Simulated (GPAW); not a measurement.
## BaTiO3: what the settings do to the optical spectrum

How far do the settings move the optical read-outs of BaTiO3?

Method: DFT, LDA, plane-wave PAW (GPAW data sets), scalar-relativistic, RPA, optical limit, in GPAW 26.7.0.

**1. Starting point**

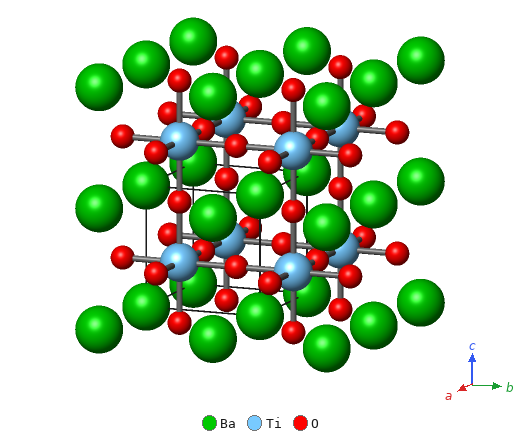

Start, viewed slightly off an axis; barium green, titanium blue, oxygen red. 2×2×2 cells are drawn. Some periodic images of atoms are drawn too.

As a file:

```cif
data_structure
_symmetry_space_group_name_H-M 'P4/mmm'
_symmetry_Int_Tables_number 123
_cell_length_a 3.9998
_cell_length_b 3.9998
_cell_length_c 4.0180
_cell_angle_alpha 90.000
_cell_angle_beta 90.000
_cell_angle_gamma 90.000
_cell_volume 64.28
loop_
_atom_site_label
_atom_site_type_symbol
_atom_site_symmetry_multiplicity
_atom_site_Wyckoff_symbol
_atom_site_fract_x
_atom_site_fract_y
_atom_site_fract_z
_atom_site_occupancy
Ba1 Ba 1 a 0.00000 0.00000 0.00000 1
Ti1 Ti 1 d 0.50000 0.50000 0.50000 1
O1 O 2 e 0.00000 0.50000 0.50000 1
O2 O 1 c 0.50000 0.50000 0.00000 1
```

**2. Ground state**

The self-consistent density comes first; it also tells whether there is a gap, which decides the occupations and the need for a Drude term.

This step: DFT, LDA, plane-wave PAW (GPAW data sets), scalar-relativistic, ground state (GPAW 26.7.0).

Input file gs.py:

```python
from ase import Atoms
from ase.dft.bandgap import bandgap
from gpaw import GPAW, PW, FermiDirac

atoms = Atoms(['Ba', 'Ti', 'O', 'O', 'O'],
              cell=[[3.999800000000, 0.000000000000, 0.000000000000],
                    [0.000000000000, 3.999800000000, 0.000000000000],
                    [0.000000000000, 0.000000000000, 4.018000000000]],
              scaled_positions=[[0.000000000000, 0.000000000000, 0.000000000000],
                                [0.500000000000, 0.500000000000, 0.500000000000],
                                [0.000000000000, 0.500000000000, 0.500000000000],
                                [0.500000000000, 0.000000000000, 0.500000000000],
                                [0.500000000000, 0.500000000000, 0.000000000000]],
              pbc=[True, True, True])
atoms.calc = GPAW(mode=PW(500), xc='LDA', kpts={'size': (6, 6, 6), 'gamma': True},
                  occupations=FermiDirac(0.05), maxiter=150, txt='gs.txt')
print('energy (eV)', atoms.get_potential_energy())
print('Fermi level (eV)', atoms.calc.get_fermi_level())
print('valence electrons', atoms.calc.get_number_of_electrons())
print('gap (eV)', bandgap(atoms.calc, output=None)[0])
print('direct gap (eV)', bandgap(atoms.calc, direct=True, output=None)[0])
atoms.calc.write('gs.gpw')
```

On the command line:

```
$ OMP_NUM_THREADS=1 python gs.py
```

Numbers of over 12 decimals in the logs are rounded to 6 here.

Output:

```text
__  _  _
 | _ |_)|_||  |
 |__||  | ||/\| - 26.7.0

Versions:
  Python: 3.12.14
  ASE:    3.29.0
  Numpy:  2.5.5
  Scipy:  1.18.1
  Libxc:  7.0.0

Input parameters:
  mode=PW(ecut=500.0),
  kpts=MonkhorstPack(size=(6, 6, 6), gamma=True),
  maxiter=150,
  occupations=Occupations(name='fermi-dirac', width=0.05, fixmagmom=False),
  xc=XC(name='LDA')

Diagonalizing LCAO Hamiltonian
Converting LCAO to pw mode
   .---------.
[...]
|         26 |        12.224 |     0.000 |
|         27 |        14.437 |     0.000 |

Gap: 1.683 eV
Transition (v -> c):
  (s=0, k=39, n=19, [0.50, 0.50, 0.50]) -> (s=0, k=0, n=20, [0.00, 0.00, 0.00])
Direct/indirect transitions are different
Direct gap: 1.821 eV
Transition at: (s=0, k=0, n=19, [0.00, 0.00, 0.00])

--- standard output ---
energy (eV) -42.397426
Fermi level (eV) 8.131194
valence electrons 40.0
gap (eV) 1.682705
direct gap (eV) 1.820933
[key lines of the parts left out:]
Converged in 11 steps
Free energy:     -42.397426
dipole moment: (-35.365390, -35.365390, -35.526718)  # |e|*Ang
```

Elapsed: 40 s, on 1 thread of Arm Neoverse V1, shared host; peak memory 0.18 GiB.

Read-outs, printed or worked out from the files:

```
energy                 : -42.40 eV
Fermi energy           : 8.131 eV
gap on the k-mesh      : 1.683 eV
direct gap on the mesh : 1.821 eV
electrons              : 40
```

There is a gap, 1.68 eV on this mesh (points off the mesh can give less), so no carriers' term is needed.

**3. Bands for the response**

The response needs many more empty bands than the density does.

This step: DFT, LDA, plane-wave PAW (GPAW data sets), scalar-relativistic, bands at fixed density (GPAW 26.7.0).

Input file nscf.py:

```python
from ase.dft.bandgap import bandgap
from gpaw import GPAW, FermiDirac

calc = GPAW('gs.gpw').fixed_density(kpts={'size': (8, 8, 8), 'gamma': True}, nbands=49, convergence={'bands': 43},
                                    occupations=FermiDirac(0.001), txt='nscf.txt')
print('gap (eV)', bandgap(calc, output=None)[0])
print('direct gap (eV)', bandgap(calc, direct=True, output=None)[0])
print('top band over the Fermi level (eV)', min(calc.get_eigenvalues(kpt=k)[42] for k in range(len(calc.get_ibz_k_points()))) - calc.get_fermi_level())
calc.write('full.gpw', mode='all')
```

On the command line:

```
$ OMP_NUM_THREADS=1 python nscf.py
```

Output:

```text
Diagonalizing LCAO Hamiltonian
Converting LCAO to pw mode
convergence criteria:
- Maximum integral of absolute [eigenst]ate change: 4e-08 eV^2 / valence electron
maximum number of iterations: 150

SCF iterations
|iter     |      energy | eigst |  dens |
|iter:   1||             | +3.01 |       |
|iter:   2||             | +1.83 |       |
|iter:   3||             | +0.83 |       |
[...]
|iter:   9||             | -6.31 |       |
|iter:  10||             | -7.35 |       |
|iter:  11||             | -7.98c|       |
SCF steps: 11
  __  _  _
 | _ |_)|_||  |
 |__||  | ||/\| - 26.7.0

Versions:
  Python: 3.12.14
  ASE:    3.29.0
  Numpy:  2.5.5
  Scipy:  1.18.1
  Libxc:  7.0.0

Input parameters:
  mode=PW(ecut=500.0),
  convergence={'bands': 43},
  gpts=array([21, 21, 21]),
  kpts=MonkhorstPack(size=(8, 8, 8), gamma=True),
  maxiter=150,
  nbands=49,
  occupations=Occupations(name='fermi-dirac', width=0.001, fixmagmom=False),
  parallel={},
  xc=XC(name='LDA')

--- standard output ---
gap (eV) 1.682705
direct gap (eV) 1.820933
top band over the Fermi level (eV) 19.936574
```

Elapsed: 2 min, on 1 thread; peak memory 0.29 GiB.

**4. Dielectric function, RPA**

Local fields let the induced charge screen the field inside the cell, which as a rule lowers ε, most along directions where the density is uneven.

This step: DFT, LDA, plane-wave PAW (GPAW data sets), scalar-relativistic, RPA, optical limit (GPAW 26.7.0).

Input file df.py:

```python
from gpaw.response.df import DielectricFunction

df = DielectricFunction('full.gpw', frequencies={'type': 'nonlinear', 'domega0': 0.03, 'omega2': 8},
                        ecut=30,
                        eta=0.15,
                        nbands=43,
                        txt='df.txt')
for direction in ['x', 'z']:
    df.get_dielectric_function(xc='RPA', direction=direction, filename=f'df_{direction}.csv')
```

On the command line:

```
$ OMP_NUM_THREADS=1 python df.py
```

Output:

```text
Using integrator: PointIntegrator
NonLinearFrequencyDescriptor(from 0.000 to 79.533 eV, 519 points)
Nonperiodic BCs:  [False False False]
Using integrator: PointIntegrator
NonLinearFrequencyDescriptor(from 0.000 to 79.533 eV, 519 points)
Nonperiodic BCs:  [False False False]

Calculating chi0 body with:
    Ground state adapter containing:
    Number of spins: 1
    Number of kpoints: 512
    Number of irreducible kpoints: 75
    Number of completely occupied states: 20
    Number of partially occupied states: 20

    Linear response parametrization:
    q_c: [0.0, 0.0, 0.0]
[...]
Calculating chi0 optical extensions with:
    Ground state adapter containing:
    Number of spins: 1
    Number of kpoints: 512
    Number of irreducible kpoints: 75
    Number of completely occupied states: 20
    Number of partially occupied states: 20

    Linear response parametrization:
    Number of frequency points: 519
    Planewave cutoff: 30.0
    Number of bands: 43
    Number of planewaves: 27
    Broadening (eta): 0.15
Integrating chi0 head and wings.

Symmetries of q_c:
    Direct symmetries (Uq -> q): 16
    Indirect symmetries (TUq -> q): 0
In total 16 allowed symmetries.

75 groups of equivalent kpoints. 85.3515625% reduction.

Integral kind: spectral function wings
```

Wall time 23 s (1 thread); peak memory 0.3 GiB.

Read-outs, printed or worked out from the files:

| Property | Result |
| --- | --- |
| electronic dielectric constant ε∞, mean over x, y and z (by symmetry where fewer were run) | 6.330 |
| main peak of Im epsilon, first axis | 3.953 eV |
| centre of weight of the strongest loss peak in the window | 12.99 eV |

The Im ε has structure finer than the step of the table below, so its rows give means over 1 eV, whole bins alone (the curve runs from 0 to 19.9 eV). Peaks (eV: height): E ∥ x 3.9: 7.48, 7.3: 4.95, 9.0: 4.90; E ∥ z 4.0: 7.27, 7.2: 4.96, 9.0: 4.91.

Values under the direct gap are tails of Lorentzian lines. Im ε against photon energy; means over each step:

| photon energy (eV) | E ∥ x | E ∥ z |
| --- | --- | --- |
| 1 | 0.112 | 0.112 |
| 2 | 0.982 | 0.983 |
| 3 | 3.83 | 3.82 |
| 4 | 6.48 | 6.39 |
| 5 | 3.76 | 3.78 |
| 6 | 3.03 | 3.04 |
| 7 | 4.37 | 4.38 |
| 8 | 4.20 | 4.11 |
| 9 | 4.37 | 4.36 |
| 10 | 3.87 | 3.85 |
| 11 | 2.76 | 2.78 |
| 12 | 1.83 | 1.84 |
| 13 | 0.999 | 1.02 |
| 14 | 0.959 | 0.970 |
| 15 | 1.21 | 1.21 |
| 16 | 1.32 | 1.30 |
| 17 | 1.58 | 1.57 |
| 18 | 1.76 | 1.78 |
| 19 | 1.91 | 1.92 |

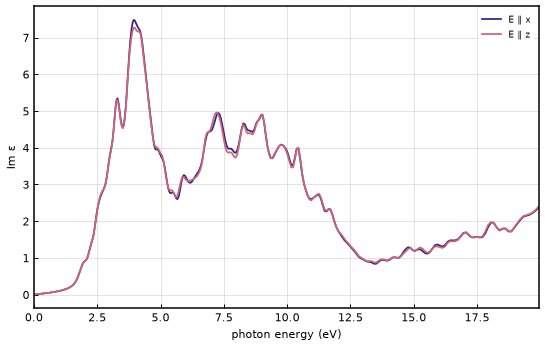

Im ε, plotted against photon energy.

**5. Long-range kernel, α = 0.5 with scissors of 1.5 eV**

The long-range kernel −α/q² adds an attraction of electron and hole with one typed parameter; it suits continuum excitons, not bound series.

This step: DFT, LDA, plane-wave PAW (GPAW data sets), scalar-relativistic, linear-response TDDFT with the long-range kernel, α = 0.5, optical limit (GPAW 26.7.0).

Input file df.py:

```python
from gpaw.response.df import DielectricFunction

df = DielectricFunction('full.gpw', frequencies={'type': 'nonlinear', 'domega0': 0.03, 'omega2': 8},
                        ecut=30,
                        eta=0.15,
                        nbands=43,
                        eshift=1.5,
                        txt='df.txt')
for direction in ['x']:
    df.get_dielectric_function(xc='LR0.5', direction=direction, filename=f'df_{direction}.csv')
```

On the command line:

```
$ OMP_NUM_THREADS=1 python df.py
```

Output:

```text
Using integrator: PointIntegrator
NonLinearFrequencyDescriptor(from 0.000 to 79.533 eV, 519 points)
Nonperiodic BCs:  [False False False]
Using integrator: PointIntegrator
NonLinearFrequencyDescriptor(from 0.000 to 79.533 eV, 519 points)
Nonperiodic BCs:  [False False False]

Calculating chi0 body with:
    Ground state adapter containing:
    Number of spins: 1
    Number of kpoints: 512
    Number of irreducible kpoints: 75
    Number of completely occupied states: 20
    Number of partially occupied states: 20

    Linear response parametrization:
    q_c: [0.0, 0.0, 0.0]
[...]
Calculating chi0 optical extensions with:
    Ground state adapter containing:
    Number of spins: 1
    Number of kpoints: 512
    Number of irreducible kpoints: 75
    Number of completely occupied states: 20
    Number of partially occupied states: 20

    Linear response parametrization:
    Number of frequency points: 519
    Planewave cutoff: 30.0
    Number of bands: 43
    Number of planewaves: 27
    Broadening (eta): 0.15
Integrating chi0 head and wings.

Symmetries of q_c:
    Direct symmetries (Uq -> q): 16
    Indirect symmetries (TUq -> q): 0
In total 16 allowed symmetries.

75 groups of equivalent kpoints. 85.3515625% reduction.

Integral kind: spectral function wings
```

Run time: 23 s. Hardware: 1 thread; peak memory 0.3 GiB.

This step gave:

* electronic dielectric constant ε∞ along x: 6.051
* main peak of Im epsilon, first axis: 5.309 eV
* centre of weight of the strongest loss peak in the window: 14.54 eV

The Im ε has structure finer than the step of the table below, so its rows give means over 1 eV, whole bins alone (the curve runs from 0 to 19.9 eV). Peaks (eV: height): base run 3.9: 7.48, 7.3: 4.95, 9.0: 4.90; long-range kernel, α = 0.5 with scissors of 1.5 eV 4.7: 8.79, 5.3: 10.2, 8.7: 5.45.

The runs together. Table of Im ε by photon energy; means over each step:

| photon energy (eV) | base run | long-range kernel, α = 0.5 with scissors of 1.5 eV |
| --- | --- | --- |
| 1 | 0.112 | 0.0451 |
| 2 | 0.982 | 0.125 |
| 3 | 3.83 | 0.633 |
| 4 | 6.48 | 4.10 |
| 5 | 3.76 | 8.52 |
| 6 | 3.03 | 5.92 |
| 7 | 4.37 | 3.42 |
| 8 | 4.20 | 4.31 |
| 9 | 4.37 | 4.72 |
| 10 | 3.87 | 4.66 |
| 11 | 2.76 | 3.82 |
| 12 | 1.83 | 2.99 |
| 13 | 0.999 | 2.10 |
| 14 | 0.959 | 1.19 |
| 15 | 1.21 | 0.873 |
| 16 | 1.32 | 1.11 |
| 17 | 1.58 | 1.25 |
| 18 | 1.76 | 1.51 |
| 19 | 1.91 | 1.68 |

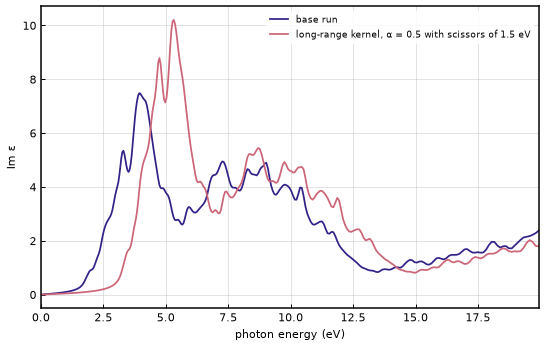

Im ε against photon energy.

ε∞ along x goes from 6.34 to 6.05, the main peak goes from 3.95 to 5.31 eV and the centre of weight of the strongest loss peak goes from 13.0 to 14.5 eV, at about the same cost with the bands' step included (this step alone took 23 s, against 23 s). Kernel and scissors change together here, so their effects are mixed. The two runs hold different numbers of directions, so their times don't compare closely.

**6. Fewer bands**

Transitions reach only as high as the empty bands summed, and the bands left out also lower the static response.

This step: DFT, LDA, plane-wave PAW (GPAW data sets), scalar-relativistic, RPA, optical limit (GPAW 26.7.0).

Input file df.py:

```python
from gpaw.response.df import DielectricFunction

df = DielectricFunction('full.gpw', frequencies={'type': 'nonlinear', 'domega0': 0.03, 'omega2': 8},
                        ecut=30,
                        eta=0.15,
                        nbands=27,
                        txt='df.txt')
for direction in ['x']:
    df.get_dielectric_function(xc='RPA', direction=direction, filename=f'df_{direction}.csv')
```

On the command line:

```
$ OMP_NUM_THREADS=1 python df.py
```

Output:

```text
Using integrator: PointIntegrator
NonLinearFrequencyDescriptor(from 0.000 to 64.819 eV, 497 points)
Nonperiodic BCs:  [False False False]
Using integrator: PointIntegrator
NonLinearFrequencyDescriptor(from 0.000 to 64.819 eV, 497 points)
Nonperiodic BCs:  [False False False]

Calculating chi0 body with:
    Ground state adapter containing:
    Number of spins: 1
    Number of kpoints: 512
    Number of irreducible kpoints: 75
    Number of completely occupied states: 20
    Number of partially occupied states: 20

    Linear response parametrization:
    q_c: [0.0, 0.0, 0.0]
[...]
Calculating chi0 optical extensions with:
    Ground state adapter containing:
    Number of spins: 1
    Number of kpoints: 512
    Number of irreducible kpoints: 75
    Number of completely occupied states: 20
    Number of partially occupied states: 20

    Linear response parametrization:
    Number of frequency points: 497
    Planewave cutoff: 30.0
    Number of bands: 27
    Number of planewaves: 27
    Broadening (eta): 0.15
Integrating chi0 head and wings.

Symmetries of q_c:
    Direct symmetries (Uq -> q): 16
    Indirect symmetries (TUq -> q): 0
In total 16 allowed symmetries.

75 groups of equivalent kpoints. 85.3515625% reduction.

Integral kind: spectral function wings
```

Run time: 12 s. Hardware: 1 thread; peak memory 0.3 GiB.

Read-outs, printed or worked out from the files:

* electronic dielectric constant ε∞ along x: 5.259
* main peak of Im epsilon, first axis: 3.956 eV

The runs together. The Im ε by photon energy; read off at these points:

| photon energy (eV) | base run | fewer bands |
| --- | --- | --- |
| 0.0 | 0 | 0 |
| 2.0 | 0.910 | 0.904 |
| 3.3 | 5.34 | 5.30 |
| 4.0 | 7.44 | 7.40 |
| 6.0 | 3.19 | 3.17 |
| 7.3 | 4.93 | 4.76 |
| 8.0 | 3.90 | - |
| 9.0 | 4.89 | - |
| 10.0 | 3.89 | - |
| 12.0 | 1.76 | - |
| 14.0 | 0.935 | - |
| 16.0 | 1.34 | - |
| 18.0 | 1.91 | - |

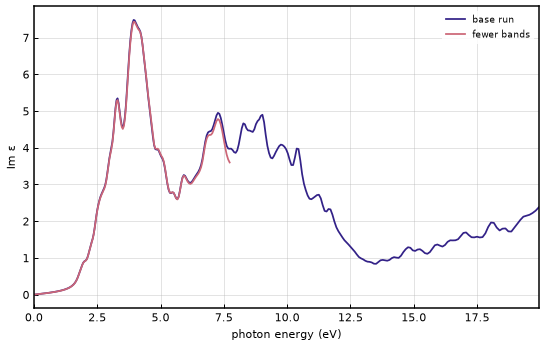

Im ε against photon energy.

ε∞ along x goes from 6.34 to 5.26 and the main peak hardly moves (3.953 to 3.956 eV), at about the same cost with the bands' step included (this step alone took 12 s, against 23 s). The two runs hold different numbers of directions, so their times don't compare closely.

**7. Broadening, 0.5 eV**

Only the lines' width or shape changes, not the transitions.

Changes to df.py since step 6:

```diff
@@ -4,4 +4,4 @@
                         ecut=30,
-                        eta=0.15,
-                        nbands=27,
+                        eta=0.5,
+                        nbands=43,
                         txt='df.txt')
```

On the command line:

```
$ OMP_NUM_THREADS=1 python df.py
```

Output:

```text
Using integrator: PointIntegrator
NonLinearFrequencyDescriptor(from 0.000 to 79.533 eV, 519 points)
Nonperiodic BCs:  [False False False]
Using integrator: PointIntegrator
NonLinearFrequencyDescriptor(from 0.000 to 79.533 eV, 519 points)
Nonperiodic BCs:  [False False False]

Calculating chi0 body with:
    Ground state adapter containing:
    Number of spins: 1
    Number of kpoints: 512
    Number of irreducible kpoints: 75
    Number of completely occupied states: 20
    Number of partially occupied states: 20

    Linear response parametrization:
    q_c: [0.0, 0.0, 0.0]
[...]
Calculating chi0 optical extensions with:
    Ground state adapter containing:
    Number of spins: 1
    Number of kpoints: 512
    Number of irreducible kpoints: 75
    Number of completely occupied states: 20
    Number of partially occupied states: 20

    Linear response parametrization:
    Number of frequency points: 519
    Planewave cutoff: 30.0
    Number of bands: 43
    Number of planewaves: 27
    Broadening (eta): 0.5
Integrating chi0 head and wings.

Symmetries of q_c:
    Direct symmetries (Uq -> q): 16
    Indirect symmetries (TUq -> q): 0
In total 16 allowed symmetries.

75 groups of equivalent kpoints. 85.3515625% reduction.

Integral kind: spectral function wings
```

Elapsed: 25 s, on 1 thread; peak memory 0.3 GiB.

Read-outs, printed or worked out from the files:

| Quantity | Value |
| --- | --- |
| electronic dielectric constant ε∞ along x | 6.277 |
| main peak of Im epsilon, first axis | 4.056 eV |
| centre of weight of the strongest loss peak in the window | 13.30 eV |

The runs together. Im ε against photon energy; read off at these points:

| photon energy (eV) | base run | broadening, 0.5 eV |
| --- | --- | --- |
| 0.0 | 0 | 0 |
| 1.0 | 0.100 | 0.307 |
| 2.0 | 0.910 | 1.24 |
| 3.0 | 3.79 | 3.43 |
| 3.3 | 5.34 | 4.13 |
| 4.0 | 7.44 | 5.36 |
| 5.0 | 3.80 | 3.78 |
| 6.0 | 3.19 | 3.23 |
| 7.0 | 4.47 | 4.00 |
| 7.3 | 4.93 | 4.11 |
| 8.0 | 3.90 | 3.99 |
| 9.0 | 4.89 | 4.08 |
| 10.0 | 3.89 | 3.55 |
| 11.0 | 2.62 | 2.69 |
| 12.0 | 1.76 | 1.88 |
| 13.0 | 0.960 | 1.21 |
| 14.0 | 0.935 | 1.11 |
| 15.0 | 1.20 | 1.25 |
| 16.0 | 1.34 | 1.36 |
| 17.0 | 1.69 | 1.57 |
| 18.0 | 1.91 | 1.74 |
| 19.0 | 1.85 | 1.88 |

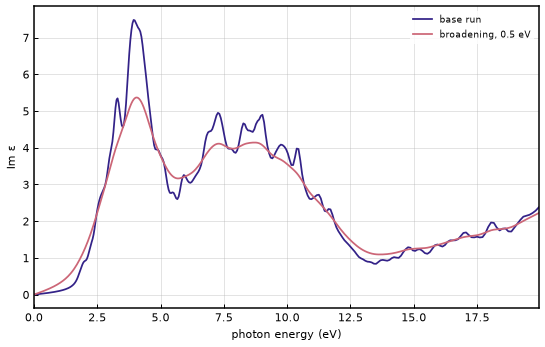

Im ε, plotted against photon energy.

ε∞ along x goes from 6.34 to 6.28, the main peak goes from 3.95 to 4.06 eV and the centre of weight of the strongest loss peak goes from 13.0 to 13.3 eV, at about the same cost with the bands' step included (this step alone took 25 s, against 23 s). The two runs hold different numbers of directions, so their times don't compare closely.

(Part 1 of 2 ends here.)

[Machine, clock and banner lines and Python warnings are left out of the logs.]

[Logs are printed without paths, hosts, clocks, repeated set-up lines and the standing remarks that a program may print on its own settings, such as how far it seeks lower states.]

[Hosts, paths, dates, database ids (printed as entryN), source tags and the programs' standing remarks are cut or masked in the printed files.]
